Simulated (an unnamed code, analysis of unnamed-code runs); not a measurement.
## Vibrations at V_B in MgB2C2 (Pnnm)

Aim: the vibrational modes that V_B brings to MgB2C2 (Pnnm) at charge −1. Model: a cell of 60 host atoms with 1 B taken out, relaxed beforehand.

Program: the unnamed code. Level of theory: plane-wave PAW DFT, PBEsol; finite-displacement force constants among the atoms nearest to a defect, the others at rest; PAW set soft_1. Results are calculated unless marked as measured.

### 1. Set-up

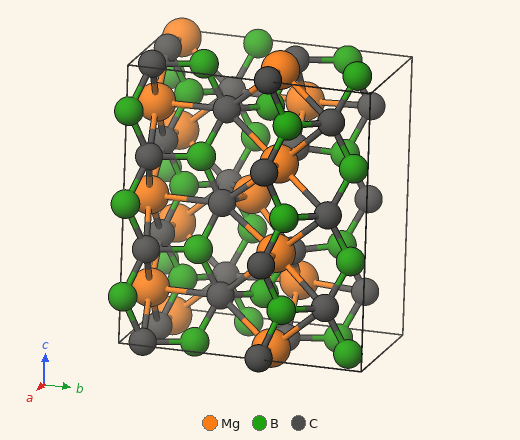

The cell as given, slightly off an axis (magnesium orange, boron green, carbon dark grey). Bonds to atoms that aren't drawn are left out. Some periodic images of atoms are drawn too.

The cell holds 59 atoms: 12 Mg, 23 B and 24 C. Cell: a = 8.528 Å, b = 8.528 Å, c = 8.298 Å, α = 90.0°, β = 90.0°, γ = 65.6°. It derives from MgB2C2 (space group Pnnm). Nearest the centre at fractional (0.307, 0.423, 0.500): Mg21 at 1.19 Å, C34 at 1.63 Å, C36 at 1.80 Å, C56 at 1.81 Å, Mg24 at 2.27 Å, Mg43 at 2.28 Å, B31 at 2.65 Å, B51 at 2.65 Å. The cell carries charge −1.

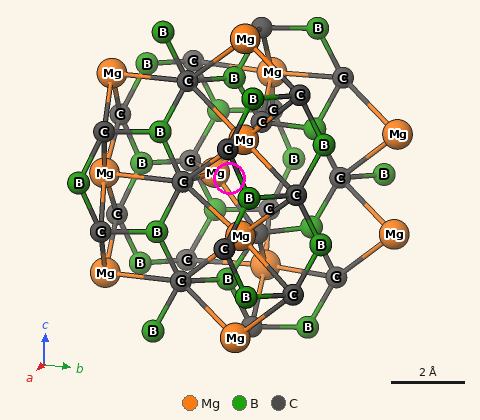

The atoms within 5 Å of the centre. A ring marks the centre wherever it is empty.

The cell's shortest repeat is 8.3 Å.

### 2. Vibrational modes, charge −1, moment 2

Displacing only the atoms next to the defect is far cheaper than the whole cell and serves for modes that stay there; each atom costs up to six self-consistent solves.

The 8 atoms nearest to the defect's starting centre are displaced in turn, the others stay at rest.

File phon.qm1_M2/input.yaml:

```yaml
crystal:
  lattice:
    - [4.61713647, 7.17054466, 0.0]
    - [-4.61713647, 7.17054466, 0.0]
    - [0.0, 0.0, 8.29776874]
  atoms:
    - { symbol: Mg, position: [-0.01782622977, 0.5187854956, 0.17860466542] }
    - { symbol: Mg, position: [0.50185355768, -0.00592251852, 0.16722147389] }
    - { symbol: Mg, position: [-0.0001824399, 0.00594372679, 0.00069463384] }
    - { symbol: Mg, position: [0.49661260416, 0.49791329695, 0.00069140115] }
    - { symbol: B, position: [0.29746049756, 0.42811444105, 0.16372878443] }
    - { symbol: B, position: [0.80228484667, 0.93201900708, 0.16693157692] }
    - { symbol: B, position: [0.19723976836, 0.07590303606, 0.16707896942] }
    - { symbol: B, position: [0.6886548624, 0.5664716694, 0.16888336712] }
    - { symbol: B, position: [0.42191339809, 0.80221891633, 0.00069052632] }
    - { symbol: B, position: [0.9289384226, 0.30823671613, 0.00068727997] }
    - { symbol: B, position: [0.06984473043, 0.70226802843, 0.00069179574] }
    - { symbol: B, position: [0.56522597574, 0.19473595717, 0.00070013414] }
    - { symbol: C, position: [0.00711929725, 0.22074654969, 0.16771959591] }
    - { symbol: C, position: [0.49703823497, 0.71319509565, 0.16701272446] }
    - { symbol: C, position: [0.48647197775, 0.28128016753, 0.16581763005] }
    - { symbol: C, position: [0.99398553826, 0.79293942254, 0.16679440523] }
    - { symbol: C, position: [0.20613803815, 0.51092952978, 0.00069810899] }
    - { symbol: C, position: [0.71357845098, 0.00588928859, 0.00069140065] }
    - { symbol: C, position: [0.28457423556, 0.99724006325, 0.00068225525] }
    - { symbol: C, position: [0.77846844318, 0.49505623985, 0.00069242513] }
    - { symbol: Mg, position: [0.21267350372, 0.35115371968, 0.50072177417] }
    - { symbol: Mg, position: [0.51408971964, -0.01945650489, 0.50069174148] }
    - { symbol: Mg, position: [-0.00331103252, 0.00868487399, 0.33355969232] }
    - { symbol: Mg, position: [0.47811421809, 0.50206826345, 0.3399856693] }
    - { symbol: B, position: [0.80758604409, 0.93152055825, 0.50069113165] }
    - { symbol: B, position: [0.19867179998, 0.06855712824, 0.50067634659] }
    - { symbol: B, position: [0.69628118683, 0.56593611142, 0.50069030172] }
    - { symbol: B, position: [0.42515211966, 0.80084025904, 0.33376958148] }
    - { symbol: B, position: [0.92995120218, 0.31100612957, 0.33529459019] }
    - { symbol: B, position: [0.07208751868, 0.70460596207, 0.33647519501] }
    - { symbol: B, position: [0.56714593993, 0.19675108305, 0.33351874833] }
    - { symbol: C, position: [0.01289760024, 0.22271405394, 0.50068655135] }
    - { symbol: C, position: [0.50077823011, 0.71313597025, 0.50068679681] }
    - { symbol: C, position: [0.50459463589, 0.27789589971, 0.50069902094] }
    - { symbol: C, position: [0.9967166387, 0.7950588655, 0.50069303721] }
    - { symbol: C, position: [0.20586460397, 0.52244585648, 0.31465878155] }
    - { symbol: C, position: [0.71543184006, 0.00690181797, 0.33363029624] }
    - { symbol: C, position: [0.28561393076, 0.99536169197, 0.33346686025] }
    - { symbol: C, position: [0.77527983942, 0.49161487308, 0.33362578229] }
    - { symbol: Mg, position: [-0.01783607091, 0.51878412739, 0.82277069352] }
    - { symbol: Mg, position: [0.50186618273, -0.00593179349, 0.83416207707] }
    - { symbol: Mg, position: [-0.00328887844, 0.00868026318, 0.66782494659] }
    - { symbol: Mg, position: [0.47809149025, 0.50208711324, 0.66140936369] }
    - { symbol: B, position: [0.29746464994, 0.42810756128, 0.83767463026] }
    - { symbol: B, position: [0.80229293528, 0.93203083398, 0.83445252678] }
    - { symbol: B, position: [0.19724703261, 0.07590691693, 0.83428335968] }
    - { symbol: B, position: [0.68865457449, 0.56647786518, 0.8325034526] }
    - { symbol: B, position: [0.42515994922, 0.80085853134, 0.66760078088] }
    - { symbol: B, position: [0.92995141377, 0.31100351372, 0.66607736885] }
    - { symbol: B, position: [0.07208548443, 0.70460312385, 0.66490643696] }
    - { symbol: B, position: [0.56715599431, 0.19675806764, 0.66788171378] }
    - { symbol: C, position: [0.00712151776, 0.22074858446, 0.83365865805] }
    - { symbol: C, position: [0.49703966097, 0.71320784534, 0.83435972523] }
    - { symbol: C, position: [0.48647371351, 0.28127870345, 0.83557925833] }
    - { symbol: C, position: [0.99399126476, 0.79294413909, 0.83458953746] }
    - { symbol: C, position: [0.20586498946, 0.52244655511, 0.68674871667] }
    - { symbol: C, position: [0.71544526233, 0.00691634748, 0.66775223127] }
    - { symbol: C, position: [0.28562276051, 0.99538446973, 0.66789144924] }
    - { symbol: C, position: [0.77526762932, 0.49160914685, 0.66775617176] }
  host:
    repeats: [1, 1, 3]
    atoms:
      - { symbol: Mg, position: [0.0, 0.5, 0.5] }
      - { symbol: Mg, position: [0.5, 0.0, 0.5] }
      # ... 18 more atoms of the perfect host
total_charge: -1
basis:
  ecutwfc: 420
  xc_grid: 2
hamiltonian:
  xc: pbesol
  pseudopotentials: { kind: paw, paw: { folder: soft_1 }, xc_functional: pbe }
kpoints:
  mp_grid: { grid: [1, 1, 1] }
magnetization:
  spin_polarized: true
  initial_magnetization: 2
  spin_locking: { lock_magnetization: hard }
scf:
  occupations: { method: fermi_dirac, width: 0.01 }
  max_iter: 100
output: {}
checkpoint:
  read: "../qm1_M2.relax_smeared.run"
  write: "../phon.qm1_M2.run"
  compress: false
  write_wavefunctions: false
  write_every: 100000
phonons:
  supercell: [1, 1, 1]
  displaced_sites: [20, 23, 30, 33, 35, 42, 50, 55]
```

Launch:

```
$ dft run input.yaml --threads 4 --pin off --max-ram 7536MiB --backend cpu --events-out ev --progress --plain --runs-dir out
```

Numbers of over 12 decimals in the logs are rounded to 6 here.

Log:

```text
[... repeated set-up lines and file paths are left out, and long positions are rounded to six places ...]
Engine: dft, aarch64-unknown-linux-gnu
Pseudopotentials: kind: paw
Pseudopotential: Mg, paw, valence charge 10, recommended cutoff 420 eV (normal), soft_1/Mg.paw
Pseudopotential: B, paw, valence charge 3, recommended cutoff 420 eV (normal), soft_1/B.paw
Pseudopotential: C, paw, valence charge 4, recommended cutoff 420 eV (normal), soft_1/C.paw
Functional definition: PBEsol
  exchange = pbesol_x
  correlation = pbesol_c
Crystal: 59 atoms, lattice volume = 549.435 Å³
Basis set: ecut = 420 eV, 10723 PW (Γ), exchange–correlation on 120×120×120 points (8 copies of the dense FFT grid, shifted against one another)
Bands: 203, of which v1, the nominal top of the filled ones, is band 143 counted from 1 (142 counted from 0)
Symmetry: 1 space group operations
k-points: 1
Non-local potential: Mg, projectors of the file, l = 0: 3, l = 1: 2, l = 2: 1
Non-local potential: B, projectors of the file, l = 0: 2, l = 1: 2, l = 2: 1
Non-local potential: C, projectors of the file, l = 0: 2, l = 1: 2, l = 2: 1
PAW form: soft (Blöchl's): semilocal exchange-correlation on the pseudo side does not see the compensation charge
PAW frozen core: Mg, regenerated for the run's functional, and the local potential with it (the file was generated under x = pbe(κ = 0.804, μ = 0.219515), c = pbe(β = 0.066725))
PAW frozen core: B, regenerated for the run's functional, and the local potential with it (the file was generated under x = pbe(κ = 0.804, μ = 0.219515), c = pbe(β = 0.066725))
PAW frozen core: C, regenerated for the run's functional, and the local potential with it (the file was generated under x = pbe(κ = 0.804, μ = 0.219515), c = pbe(β = 0.066725))
PAW one-centre angular grid: Mg, 110 points (default); XC on 64 Gauss nodes
PAW one-centre angular grid: B, 110 points (default); XC on 64 Gauss nodes
PAW one-centre angular grid: C, 110 points (default); XC on 64 Gauss nodes
Initial density: read from a saved state, or passed on in memory by an earlier SCF of this step, an earlier step, the calling program or the single point that the run made first
Starting moments: Σ|m| = 2 μB on 59 of 59 sites; this step starts from the density that it was given
Initial wavefunctions: those read from a saved state, or passed on in memory by an earlier step or the calling program
Functional: x = pbesol(κ = 0.804, μ = 0.123457), c = pbesol(β = 0.046)
iter 1 solved again at ethr=1.44e-11 eV; its pass at ethr=3.10e-3 eV (dr2=4.13e-8 eV) is discarded
SCF iter   1: F=—  HF=-32372.892798 eV  |F-HF|=—  |Δ(HF+E_count)|=         —  Δρ=1.28e-6 (↑1.10e-6 ↓1.28e-6)  dr2=4.12e-8  dr2_m=7.63e-10  M=2.000 μB ∫|m|=2.188 μB  β_m=0.30  ethr=1.44e-11  ⟨swp⟩=2.0  Hψ=1140  notcnv=0
preconditioner: auto → Resta (q_TF=auto, 2.447 Å⁻¹)  ε∞=4.2  [insulator: Δε(μ)=0.953 eV  Ē_g=12.145 eV  σ=0.010 eV  W_gap=1.00  n_scr=148 (ndim 8)  ℏωp=21.8 eV  f_vac=0.004  D(μ)=0.00/eV (n_scr^D=0)  ε∞_Penn≈4.2]
spin=Collinear: Resta preconditioning applied to the charge; magnetization (m = ρ↑ − ρ↓) channel mixes plain (no charge-response kernel on spin).
SCF iter   2: F=—  HF=-32372.892798 eV  |F-HF|=—  |Δ(HF+E_count)|=  9.06e-10  Δρ=8.42e-7 (↑7.56e-7 ↓8.42e-7)  dr2=1.58e-8  dr2_m=4.02e-10  M=2.000 μB ∫|m|=2.188 μB  β_m=0.52  ethr=1.44e-11  ⟨swp⟩=1.5  Hψ=410  notcnv=0
SCF iter   3: F=—  HF=-32372.892798 eV  |F-HF|=—  |Δ(HF+E_count)|=   3.11e-9  Δρ=3.59e-7 (↑3.26e-7 ↓3.59e-7)  dr2=3.09e-9  dr2_m=6.72e-11  M=2.000 μB ∫|m|=2.188 μB  β_m=0.69  ethr=5.54e-12  ⟨swp⟩=2.0  Hψ=411  notcnv=0
SCF iter   4: F=—  HF=-32372.892798 eV  |F-HF|=—  |Δ(HF+E_count)|=   1.12e-9  Δρ=6.73e-8 (↑6.39e-8 ↓6.73e-8)  dr2=1.44e-10  dr2_m=9.88e-13  M=2.000 μB ∫|m|=2.188 μB  β_m=0.68  ethr=1.08e-12  ⟨swp⟩=2.0  Hψ=602  notcnv=0
[...]
SCF 45 converged in 4 iterations: F = -32372.892703 eV  dr2 = 3.82e-12
[...]
SCF 46 converged in 8 iterations: F = -32372.892753 eV  dr2 = 3.69e-12
[...]
SCF 47 converged in 4 iterations: F = -32372.892750 eV  dr2 = 3.12e-12
[...]
SCF 48 converged in 9 iterations: F = -32372.892690 eV  dr2 = 1.03e-12
[...]
SCF 49 converged in 4 iterations: F = -32372.892699 eV  dr2 = 5.03e-12
SCF converged after 5 iterations
Magnetization: 2.0000 μB (144.0000 up, 142.0000 down)
Absolute magnetization: 2.1873 μB (∫|ρ↑−ρ↓|, with the PAW one-centre terms)
Spin contamination: 0.0080 ħ² per cell (⟨S²⟩ above its minimum at these occupations)
Per-site moments (μB) at R_I (Å): [(0.00221741, 0.919075), (0.00050255, 0.948514), (0.00167704, 0.947563), [... 56 left out ...]
Free energy (F): -32372.892798 eV
Harris-Foulkes:  -32372.892798 eV  (|F-HF|=0.00e0)
Internal energy: -32372.892798 eV  (E = F + TS)
E sigma→0 (E₀):  -32372.892798 eV
Fermi energy:    8.557190 (↑ 8.978811, ↓ 8.078486) eV
--- Per-component energies (eV) ---
  E_band       = -3701.111873
  E_kinetic    = 4126.848215
  E_local      = -23711.393959  (includes V_loc(G=0)·N_el)
  E_nonlocal   = 3094.105718
  E_hartree    = 8122.151041
  E_xc         = -2214.626019
  E_vxc        = -2718.421384  (∫ρ·V_xc dr)
  E_paw        = -7501.189044  (= ΣΔE_a)
  E_vpaw       = -736.551676  (= ΣTr[D̂ρ^β])
  E_aug_tail   = -0.001072  (compensation charges beyond the density's cutoff)
  E_ewald      = -14290.338788
  E_core_change = 1.551110  (= ΣΔE_core)
  E_smearing   = -0.000000  (= −TS)
  E_closure    = -0.000000  (closes the sum)
  E_deformation_potential = -16.334658  (in the stress; not in F)
  Σ components = -32372.892798   (vs F -32372.892798, Δ=0.00e0)
--- Forces (eV/Å), atoms counted from 1 ---
  atom   1  Mg    -0.00027697     0.00064748     0.00006998
  atom   2  Mg    -0.00048942    -0.00004817    -0.00014198
  [... 18 atoms left out ...]
  atom  21  Mg    -0.00116150     0.00188039    -0.00138815
  [... 2 atoms left out ...]
  atom  24  Mg    -0.00097953    -0.00126603    -0.00098275
  [... 5 atoms left out ...]
  atom  30  B      0.00422896    -0.00089079    -0.00077298
  atom  31  B      0.00196768     0.00130836     0.00086334
  [... 2 atoms left out ...]
  atom  34  C     -0.00108262    -0.00228007     0.00003205
  [... 1 atom left out ...]
  atom  36  C     -0.00014811     0.00020388    -0.00467353
  [... 6 atoms left out ...]
  atom  43  Mg    -0.00072933    -0.00092282     0.00036072
  [... 6 atoms left out ...]
  atom  50  B      0.00419818    -0.00006195     0.00215496
  atom  51  B      0.00183287     0.00063063    -0.00196289
  [... 4 atoms left out ...]
  atom  56  C     -0.00091182     0.00050505     0.00420592
  [... 3 atoms left out ...]
  max |Σ_I F_I| component: 2.60e-6 eV/Å
--- Band table (eV) ---
  k-point 0 ↑: bands = ["-67.1406", "-67.1100", "-67.1065", "-67.0628", [... 195 left out ...] "16.7390", "16.7521", "16.8336", "16.9678"]
  k-point 0 ↓: bands = ["-67.1412", "-67.1099", "-67.1064", "-67.0622", [... 195 left out ...] "16.7611", "16.7762", "16.8519", "17.0007"]
--- Phonons: 48 displaced members + reference (amplitude 0.0025 Å, Σ member SCF iterations 299) ---
  symmetry images taken by strict's conditions (phonons.symmetry_images: auto; settled by no image being taken that strict refuses)
  force constants formed among 8 of 59 sites (Mg 20, Mg 23, B 30, C 33, C 35, Mg 42, B 50, C 55); the other 51 at rest. The modes move the named sites alone.
  the frequencies, the zero-point energy and the sums are of the block with the acoustic sum rule laid on its rows. Row sums over every site: 2.4e-4 eV/Å² at the most
  transpose residual: 3.1e-4 eV/Å²
  largest component of a force at the reference: 4.7e-3 eV/Å on a named site, 5.4e-3 eV/Å on a site at rest
  frequencies among the named sites at Γ of the cell (cm⁻¹): 173.74 190.07 214.95 263.58 278.75 284.82 314.51 330.08 360.93 398.58 473.56 477.02 559.20 559.96 606.67 617.44 691.71 728.16 855.82 906.10 970.43 982.35 986.42 1154.60
  unstable modes among the named sites: 0
  frequencies as built, with no sum rule (cm⁻¹): 173.74 190.07 214.95 263.58 278.75 284.83 314.52 330.09 360.94 398.58 473.56 477.02 559.20 559.96 606.67 617.44 691.71 728.16 855.82 906.10 970.43 982.35 986.42 1154.60
  zero-point energy: 0.829420 eV/cell   skipped modes (ω ≤ 0): 0
  not written: the harmonic force-constant file, the file of eigenvectors (these modes' are written with the force constants), the density of states and the dispersion, which are of every site
```

Run time: 3.7 min. Hardware: 4 threads of Arm Neoverse V1, shared host; peak memory 0.97 GiB; 14 min of CPU time.

The column dr2 measures how far the density is from self-consistency, as an energy; F and HF (Harris–Foulkes) agree once it is small.

Frequencies (cm⁻¹): 174, 190, 215, 264, 279, 285, 315, 330, 361, 399, 474, 477, 559, 560, 607, 617, 692, 728, 856, 906, 970, 982, 986, 1155.

The highest modes, neighbours within 0.3 cm⁻¹ together, with the atoms that hold the largest share of the mass-weighted motion:

```
mode (cm⁻¹)  modes  mostly on  share
       1155      1        C34   0.56
        986      1  2 C atoms   0.93
        982      1  2 B atoms   0.82
        970      1  2 C atoms   1.00
        906      1  2 B atoms   0.95
        856      1  2 B atoms   0.99
        728      1  2 C atoms   0.93
        692      1  2 C atoms   0.95
        617      1  2 B atoms   0.77
        607      1  2 B atoms   0.74
        560      1        C34   0.75
        559      1  2 B atoms   0.81
```

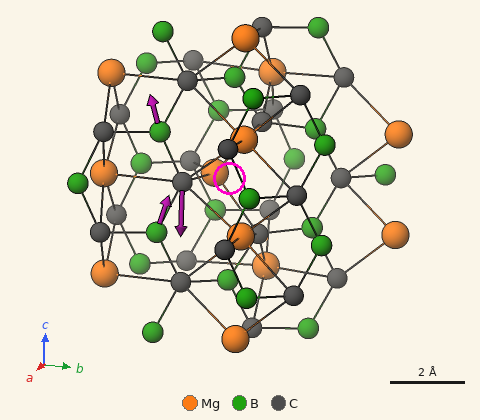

Displacements in the mode at 1155 cm⁻¹; arrows are exaggerated. A ring marks the centre wherever it is empty.

The same force constants with one atom's mass changed (harmonic; one of equivalent atoms and modes; a selection: the three modes with most weight on each atom were tried, and rows pass where the shift fits the atom's share).

```
atom  mass (u)  new mass (u)  mode (cm⁻¹)  with the new mass (cm⁻¹)  old over new
 C34    12.011        13.003         1155                      1130         1.022
 C34    12.011        13.003          560                       543         1.031
 C34    12.011        13.003          361                       355         1.016
 C34    12.011        14.003         1155                      1109         1.041
 C34    12.011        14.003          560                       528         1.060
 C34    12.011        14.003          361                       351         1.029
Mg21    24.305        25.983          279                       272         1.023
Mg21    24.305        25.983          264                       256         1.029
Mg21    24.305        25.983          190                       184         1.030
```

### 3. Results

| Property | Result |
| --- | --- |
| atoms displaced | 8 |
| highest modes | 1155, 986, 982, 970 cm⁻¹ |
| highest mode lies on | C34, share 0.56 |

In words: The highest mode among the displaced atoms lies at 1155 cm⁻¹, with a share of 0.56 on C34. No mode lies more than 3 % above the host's highest zone-centre mode (1251 cm⁻¹, from a linear-response run of the host's unit cell, which may be at another functional or a lower cutoff, so it is good to some per cent); those near or below it would mix with host modes that the held atoms shut out, so they aren't local modes for certain. In the relaxed cell the nearest neighbours of C34 are B31 at 1.54 Å, B51 at 1.54 Å and Mg24 at 2.26 Å. Limits: harmonic modes at zero temperature, the far atoms held, one cell of 59 atoms sampled at the zone centre, and PBEsol's own bond lengths, which move frequencies by a few per cent.

[Logs are printed without paths, hosts, clocks, repeated set-up lines and the standing remarks that a program may print on its own settings, such as how far it seeks lower states.]

[Hosts, paths, dates, database ids (printed as entryN), source tags and the programs' standing remarks are cut or masked in the printed files.]

[For some hosts the program warned that the k-mesh of the response run may be too coarse for force constants and the static dielectric constant; such warnings are not shown here.]
